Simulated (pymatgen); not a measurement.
# Rb₂MnF₆ seen with X-rays and with neutrons

Rb₂MnF₆ in the cubic space group Fm3̄m, a = 8.430 Å. The two patterns below are simulations from the same structure, for Mo Kα radiation (0.7107 Å) and neutrons of 2.41 Å (without magnetic scattering). The axis d doesn’t depend on the wavelength, so lines of the same planes stand at the same place.

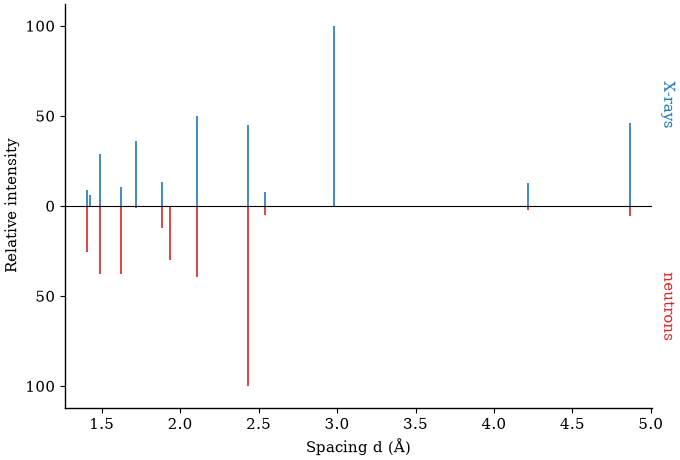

In the range that both cover, (220) (d = 2.981 Å) is the strongest line with X-rays and (222) (d = 2.433 Å) with neutrons. (222) goes from 45 % with X-rays to 100 % with neutrons. (111) goes from 46 % with X-rays to 5 % with neutrons. X-rays scatter from electrons, so Rb with 37 of them outweighs F with 9, and the atoms' scattering falls off towards small d. Neutrons scatter from nuclei, without such a fall-off, and with scattering lengths that have nothing to do with the number of electrons: 7.1 fm for Rb, −3.7 fm for Mn and 5.7 fm for F. The negative sign of Mn means a phase opposite to that of the other nuclei. Both patterns are scaled to their strongest line in the range shown; lines under about 1 % are missing.

Wall times of the underlying runs (pymatgen, Rb2MnF6), all on 1 thread of Arm Neoverse V1, shared host:

| run | wall time |
| --- | --- |
| X-ray powder pattern | 1.5 s |
| neutron powder pattern | 1.5 s |
